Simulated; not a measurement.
# CdH₂O₂: electron bands

A single layer of CdH₂O₂ with a hexagonal cell, 4.1 Å from its lowest to its highest nuclei, with a = 3.575 Å in the plane. These bands were taken from a PBE calculation by the program (a plane-wave cutoff of 420 eV and 9 × 9 × 1 k-points). Zero is the top of the valence band.

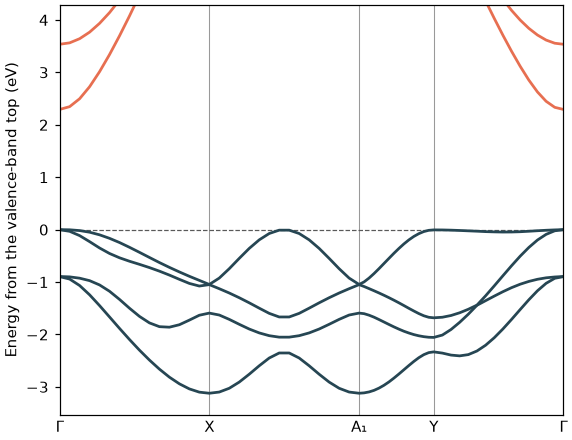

Both band edges lie at Γ on this path. The gap is 2.29 eV and direct on this path, to within 0.01 eV. Another maximum, at Y, lies only 5 meV lower. The top valence bands (4 of them) reach down to −3.1 eV. PBE as a rule gives too small a gap, so the measured one is probably larger. Spin–orbit coupling isn't included.

Measured cost: 4.4 s on 4 threads of Intel Xeon Platinum 8488C (Sapphire Rapids), shared host (SCF and bands, PBE, CdH2O2, 5 atoms, k-mesh 9×9×1, cutoff 420 eV).
